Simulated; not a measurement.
**BN: a line through an energy map**

One line of a two-coordinate grid on BN (P6_3mc, No. 186; 4 atoms in the cell): normal strain along x is varied, at amplitude of mode 4 (476 cm⁻¹) = −0.124 Å.

Method: DFT LDA, scalar-relativistic, plane waves, PAW.

## 1. The structure to begin with

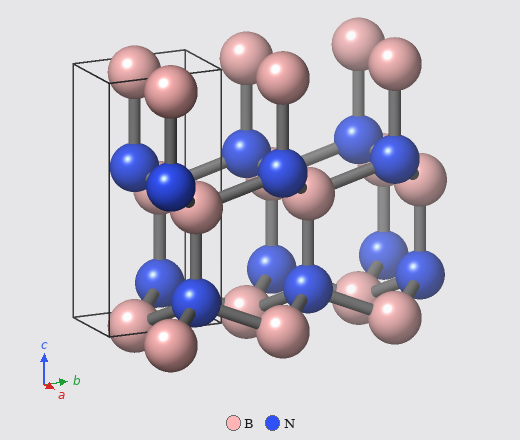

Start, viewed slightly off an axis; boron pink, nitrogen blue. 2×3×1 cells are drawn. Atoms on the faces are drawn again on the opposite ones.

Coordinates:

```
B N
1.0
     2.52333    0.00000    0.00000
    -1.26166    2.18527    0.00000
     0.00000    0.00000    4.17522
B N
2 2
Direct
  0.66667 0.33333 0.99971
  0.33333 0.66667 0.49971
  0.66667 0.33333 0.62529
  0.33333 0.66667 0.12529
```

It goes back to an entry of the Materials Project, which need not be the stable form.

It is the result of an earlier relaxation at this level (volume 5.76 Å³/atom; gap on the mesh: 4.93 eV).

## 2. Plan of the line

The energy is mapped over a normal mode and a strain (zone-centre modes of the cell shown) (x along [1 0 0], y along [1 2 0], z along [0 0 1] of the conventional cell).

- amplitude of mode 4 (476 cm⁻¹), largest displacement in the unstrained cell: 7 values from −0.124 to 0.124 Å
- normal strain along x: 7 values from −7.00 to 7.00 %

Nothing else is relaxed (the pattern is fixed in fractional coordinates). Energies count from the relaxed high-symmetry cell. Points are written as (first, second).

The modes come from a phonon run on the reference cell, made beforehand.

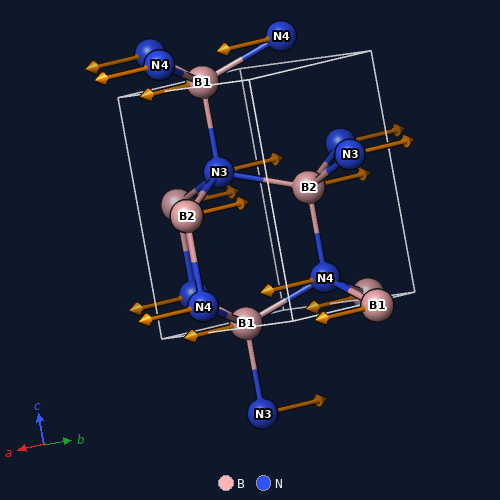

The reference structure; orange arrows give the pattern of the mode.

The patterns, per unit of each coordinate (Å):

| atom | x1 | y1 | z1 |
| --- | --- | --- | --- |
| B1 | 0.934 | 0.000 | 0.000 |
| B2 | -0.934 | 0.000 | 0.000 |
| N3 | -1.000 | 0.000 | 0.000 |
| N4 | 1.000 | 0.000 | 0.000 |

## 3. The run at (−0.124 Å, −7.00 %)

Input file input.yaml:

```yaml
crystal:
  lattice:
    - [2.3466945079, 0.0, 0.0]
    - [-1.173347254, 2.1852656546, 0.0]
    - [0.0, 0.0, 4.1752150364]
  atoms:
    - { symbol: B, position: [0.6207527666, 0.3333333333, 0.999708731] }
    - { symbol: B, position: [0.3792472334, 0.6666666667, 0.499708731] }
    - { symbol: "N", position: [0.7158081291, 0.3333333333, 0.625291269] }
    - { symbol: "N", position: [0.2841918709, 0.6666666667, 0.125291269] }
basis:
  ecutwfc: 520.0
kpoints:
  mp_grid: { grid: [12, 12, 6] }
hamiltonian:
  xc: lda
  pseudopotentials: { kind: paw }
scf:
  occupations: { method: gaussian, width: 0.05 }
output:
  forces: true
  stress: true
  eigenvalues: true
```

Started as:

```bash
$ dft run input.yaml --threads 1 --pin off --max-ram 2048MiB --backend cpu --events-out ev --progress --plain --runs-dir out
```

The program printed, cut to the lines that bear on the results:

```text
Warning: RAYON_NUM_THREADS=1 ignored (pool sized by the plan → 1); use --threads N
[...]
Pseudopotentials: kind: paw
Pseudopotential: B, paw, valence charge 3, recommended cutoff 420 eV (normal), B.paw
Pseudopotential: N, paw, valence charge 5, recommended cutoff 420 eV (normal), N.paw
Functional definition: SPW92
[...]
Crystal: 4 atoms, lattice volume = 21.411 Å³
Basis set: ecut = 520 eV, 567 PW (Γ)
Bands: 12, of which v1, the nominal top of the filled ones, is band 8 counted from 1 (7 counted from 0)
Symmetry: 2 space group operations
Space group: P21 (ITA 4), of the structure as read, at distance tolerance 2.8e-5 Å
k-points: 296 of 864 (time reversal used)
[...]
SCF iter   1: F=—  HF=-1052.206811 eV  |F-HF|=—  |Δ(HF+E_count)|=         —  Δρ=1.24e-2  dr2=2.35e-2  ethr=1.77e-3  ⟨swp⟩=6.0  Hψ=20226  notcnv=0
[...]
SCF iter   6: F=-1052.199170 eV  HF=-1052.199170 eV  |F-HF|=2.14e-11  |Δ(HF+E_count)|=  1.67e-10  Δρ=2.27e-6  dr2=3.19e-10  ethr=1.54e-10  ⟨swp⟩=1.8  Hψ=11940  notcnv=0
[...]
SCF converged after 6 iterations
Free energy (F): -1052.199170 eV
[...]
E sigma→0 (E₀):  -1052.199170 eV
Fermi energy:    15.140254 eV
[...]
--- Forces (eV/Å), atoms counted from 1 ---
  atom   1  B      0.91289454    -0.49665409    -0.26501021
  atom   2  B     -0.91289454     0.49665409    -0.26501021
  atom   3  N     -1.46813570    -0.66767516     0.26501229
  atom   4  N      1.46813570     0.66767516     0.26501229
[...]
--- Stress (GPa, compression-positive) ---
       86.504264       4.857556      -0.000000
        4.857556      12.518859      -0.000000
       -0.000000      -0.000000       6.499313
  P = ⅓ Tr σ = 35.1741 GPa (351.741 kbar)
--- Band table (eV; the first three rows and the last of 296) ---
  k-point 0: bands = ["-8.6818", "-4.3268", "0.7811", "10.3693", "11.2786", "12.4336", "12.4712", "12.9705", "20.5379", "20.6275", "22.4160", "23.6357"]
[...]
```

It took 15 s on 1 thread of Arm Neoverse N1, shared host; peak memory 0.38 GiB.

That is 0.684 eV from the zero.

## 4. Grid point (−0.124 Å, −4.67 %)

input.yaml, as its differences from that of step 3:

```diff
@@ -2,4 +2,4 @@
   lattice:
-    - [2.3466945079, 0.0, 0.0]
-    - [-1.173347254, 2.1852656546, 0.0]
+    - [2.405488037, 0.0, 0.0]
+    - [-1.2027440185, 2.1852656546, 0.0]
     - [0.0, 0.0, 4.1752150364]
@@ -23 +23,5 @@
   eigenvalues: true
+  write_density: true
+  write_potential: true
+  elf: true
+  volumetric_format: npy
```

Started as:

```bash
$ dft run input.yaml --threads 1 --pin off --max-ram 2048MiB --backend cpu --events-out ev --progress --plain --runs-dir out
```

The program printed, cut to the lines that bear on the results:

```text
Warning: RAYON_NUM_THREADS=1 ignored (pool sized by the plan → 1); use --threads N
[...]
[... 4 set-up lines as earlier in the session ...]
[...]
Crystal: 4 atoms, lattice volume = 21.948 Å³
Basis set: ecut = 520 eV, 583 PW (Γ)
Bands: 12, of which v1, the nominal top of the filled ones, is band 8 counted from 1 (7 counted from 0)
[... 2 set-up lines as earlier in the session ...]
k-points: 296 of 864 (time reversal used)
[...]
SCF iter   1: F=—  HF=-1052.436490 eV  |F-HF|=—  |Δ(HF+E_count)|=         —  Δρ=1.19e-2  dr2=2.26e-2  ethr=1.77e-3  ⟨swp⟩=5.9  Hψ=19883  notcnv=0
[...]
SCF iter   6: F=-1052.429258 eV  HF=-1052.429258 eV  |F-HF|=2.89e-11  |Δ(HF+E_count)|=  3.66e-10  Δρ=2.14e-6  dr2=2.92e-10  ethr=1.45e-10  ⟨swp⟩=5.1  Hψ=19316  notcnv=0
[...]
SCF converged after 6 iterations
Free energy (F): -1052.429258 eV
[...]
E sigma→0 (E₀):  -1052.429258 eV
Fermi energy:    14.672315 eV
[...]
--- Forces (eV/Å), atoms counted from 1 ---
  atom   1  B      0.94965723    -0.30077136    -0.13542493
  atom   2  B     -0.94965723     0.30077136    -0.13542493
  atom   3  N     -1.46917527    -0.42481291     0.13542800
  atom   4  N      1.46917527     0.42481291     0.13542800
[...]
--- Stress (GPa, compression-positive) ---
       51.804312       4.688696       0.000000
        4.688697       8.137140       0.000000
        0.000000       0.000000       4.508300
  P = ⅓ Tr σ = 21.4833 GPa (214.833 kbar)
--- Band table (eV; the first three rows and the last of 296) ---
  k-point 0: bands = ["-8.8012", "-4.4422", "0.6399", "10.0362", "10.6458", "12.0675", "12.1120", "12.4056", "20.3787", "20.4290", "21.4359", "23.4077"]
[...]
```

Run time: 23 s. Hardware: 1 thread of Arm Neoverse N1, shared host; peak memory 0.38 GiB.

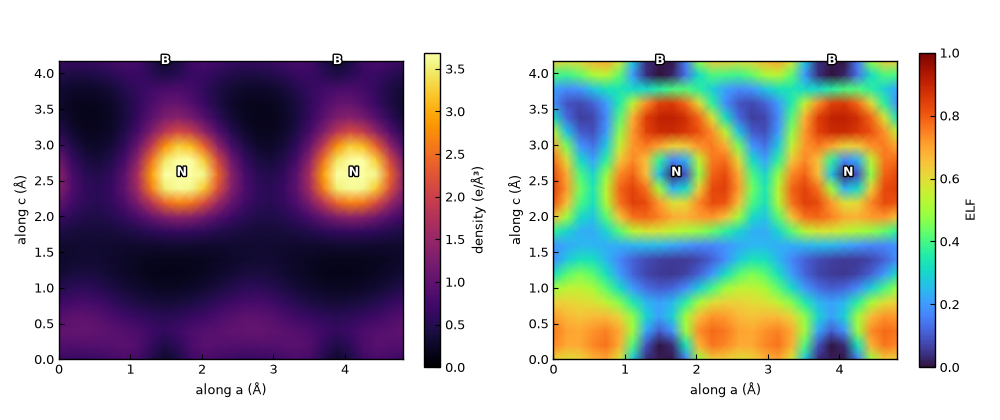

Density (left) and ELF (right) in a lattice plane of the grid's cell (edges 2.41 and 4.18 Å, at 0.333 of the third edge), which holds B and N. Only atoms in the plane are labelled. Both are smooth fields of the valence electrons: close to the nuclei they are not physical.

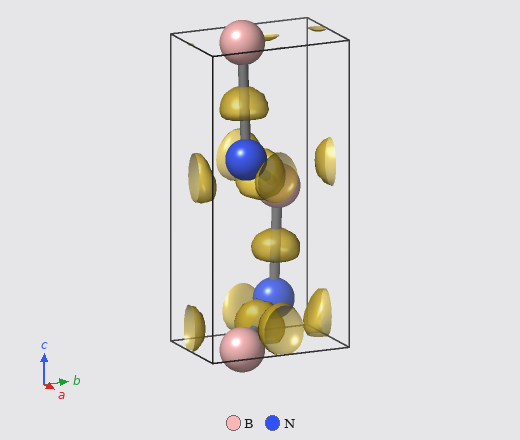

Surface of ELF = 0.85, drawn in one cell.

Maxima of ELF outside the ion cores: 0.93 on the B–N line, 0.6 Å from B.

Energy on the map's scale: 0.454 eV.

## 5. Variant: symmetry.detect false, occupations.method tetrahedron, chi_scale 0.0, ecutwfc left out, width left out

input.yaml, as its differences from that of step 4:

```diff
@@ -10,4 +10,3 @@
     - { symbol: "N", position: [0.2841918709, 0.6666666667, 0.125291269] }
-basis:
-  ecutwfc: 520.0
+  symmetry: { detect: false }
 kpoints:
@@ -18,10 +17,7 @@
 scf:
-  occupations: { method: gaussian, width: 0.05 }
+  occupations: { method: tetrahedron }
+  initial_density: { chi_scale: 0.0 }
 output:
   forces: true
+  eigenvalues: true
   stress: true
-  eigenvalues: true
-  write_density: true
-  write_potential: true
-  elf: true
-  volumetric_format: npy
```

Started as:

```bash
$ dft run input.yaml --threads 1 --pin off --max-ram 2048MiB --backend cpu --events-out ev --progress --plain --runs-dir out
```

The program printed, cut to the lines that bear on the results:

```text
Warning: output.forces, output.stress, relax.cell or npt_langevin: where a Kohn–Sham band that disperses or a degenerate level is filled in part under the method tetrahedron, the forces or the stress that this run publishes need not agree with its energy (scf.occupations.method in the [...]
Warning: RAYON_NUM_THREADS=1 ignored (pool sized by the plan → 1); use --threads N
[...]
[... 4 set-up lines as earlier in the session ...]
[...]
Crystal: 4 atoms, lattice volume = 21.948 Å³
Basis set: ecut = 420 eV, 403 PW (Γ)
Bands: 12, of which v1, the nominal top of the filled ones, is band 8 counted from 1 (7 counted from 0)
Symmetry: 1 space group operations
k-points: 436 of 864 (time reversal used)
[...]
SCF iter   1: F=—  HF=-1054.680117 eV  |F-HF|=—  |Δ(HF+E_count)|=         —  Δρ=1.83e-1  dr2=5.91e0  ethr=3.10e-3  ⟨swp⟩=5.0  Hψ=28679  notcnv=0
[...]
SCF iter   8: F=-1052.412567 eV  HF=-1052.412567 eV  |F-HF|=1.63e-10  |Δ(HF+E_count)|=   1.46e-7  Δρ=2.55e-6  dr2=4.98e-10  ethr=6.25e-10  ⟨swp⟩=4.3  Hψ=17620  notcnv=0
[...]
SCF converged after 8 iterations
Stability not checked: this state was not tested for a lower state beside it, because cold or Methfessel-Paxton smearing, or corrected tetrahedra, fill the levels in a way that the test cannot read (fill_not_monotonic; see scf.lower_state_search)
Free energy (F): -1052.412567 eV
[...]
E sigma→0 (E₀):  -1052.412567 eV
Fermi energy:    12.406600 eV
[...]
--- Forces (eV/Å), atoms counted from 1 ---
  atom   1  B      0.95013234    -0.29999245    -0.13457561
  atom   2  B     -0.95013388     0.29999375    -0.13458242
  atom   3  N     -1.46858107    -0.42347086     0.13457592
  atom   4  N      1.46858279     0.42347097     0.13459038
[...]
--- Stress (GPa, compression-positive) ---
       51.695172       4.685385      -0.000008
        4.685385       8.066433      -0.000002
       -0.000008      -0.000002       4.478874
  P = ⅓ Tr σ = 21.4135 GPa (214.135 kbar)
--- Band table (eV; the first three rows and the last of 436) ---
  k-point 0: bands = ["-8.8021", "-4.4433", "0.6398", "10.0363", "10.6462", "12.0696", "12.1124", "12.4066", "20.3785", "20.4292", "21.4361", "23.4065"]
[...]
```

Wall time 23 s (1 thread of Arm Neoverse N1, shared host); peak memory 0.38 GiB.

| run | ending | energy change | pressure (GPa) | gap (eV) | force (eV/Å) | cycles | time |
| --- | --- | --- | --- | --- | --- | --- | --- |
| step 4 | converged | 0 | 21.5 | 4.53 | 1.54 | 6 | 23 s |
| variant | converged | +4.2 meV/atom (σ→0) | 21.4 | 4.53 | 1.53 | 8 | 23 s |

Changing the use of symmetry, smearing, start and cutoff moves the energy by +4.2 meV/atom (σ→0 values). More than one kind of setting changed, and this run alone doesn't tell their shares apart.

## 6. Grid point (−0.124 Å, −2.33 %)

input.yaml, as its differences from that of step 4:

```diff
@@ -2,4 +2,4 @@
   lattice:
-    - [2.405488037, 0.0, 0.0]
-    - [-1.2027440185, 2.1852656546, 0.0]
+    - [2.4645338988, 0.0, 0.0]
+    - [-1.2322669494, 2.1852656546, 0.0]
     - [0.0, 0.0, 4.1752150364]
@@ -23,5 +23 @@
   eigenvalues: true
-  write_density: true
-  write_potential: true
-  elf: true
-  volumetric_format: npy
```

Started as:

```bash
$ dft run input.yaml --threads 1 --pin off --max-ram 2048MiB --backend cpu --events-out ev --progress --plain --runs-dir out
```

The program printed, cut to the lines that bear on the results:

```text
[...]
SCF converged after 6 iterations
Free energy (F): -1052.551796 eV
[...]
E sigma→0 (E₀):  -1052.551796 eV
Fermi energy:    14.264314 eV
[...]
--- Forces (eV/Å), atoms counted from 1 ---
  atom   1  B      0.98776533    -0.15903019    -0.04435700
  atom   2  B     -0.98776533     0.15903019    -0.04435700
  atom   3  N     -1.47281686    -0.23207336     0.04436193
  atom   4  N      1.47281686     0.23207336     0.04436193
[...]
--- Stress (GPa, compression-positive) ---
       21.847294       4.534552       0.000000
        4.534552       4.323332       0.000000
        0.000000       0.000000       2.722168
  P = ⅓ Tr σ = 9.6309 GPa (96.309 kbar)
--- Band table (eV; the first three rows and the last of 296) ---
  k-point 0: bands = ["-8.9175", "-4.5579", "0.5029", "9.6747", "10.0816", "11.6496", "11.7605", "11.9433", "20.1345", "20.2196", "20.5833", "22.7483"]
[...]
```

Wall time 16 s (1 thread of Arm Neoverse N1, shared host); peak memory 0.39 GiB.

On the map this point reads 0.331 eV.

[end of part 1 of 2]
